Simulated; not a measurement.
# Lattice vibrations of Sr₃SnO along high-symmetry lines

Sr₃SnO (space group Pm3̄m, No. 221), a = 5.092 Å. The phonons were computed with PBEsol by density-functional perturbation theory on 2 × 2 × 2 wavevectors, at the computed lattice constants.

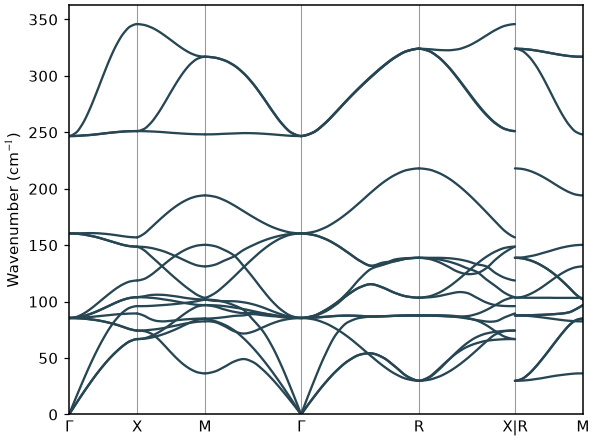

With five atoms in the primitive cell there are 15 branches, three of them acoustic. A gap from 218 to 247 cm⁻¹ parts the lower 12 branches from the upper 3 on these lines. Along Γ–X, for example, the two lowest branches coincide: they are the transverse acoustic pair, which reaches 66.8 cm⁻¹ at X. The zero-point energy comes to 26 meV per atom.

The run (DFPT phonons, PBEsol, Sr3SnO, 5 atoms, k-mesh 8×8×8, cutoff 420 eV, q-mesh 2×2×2) took 4.5 min on 4 threads of Arm Neoverse V2, shared host.
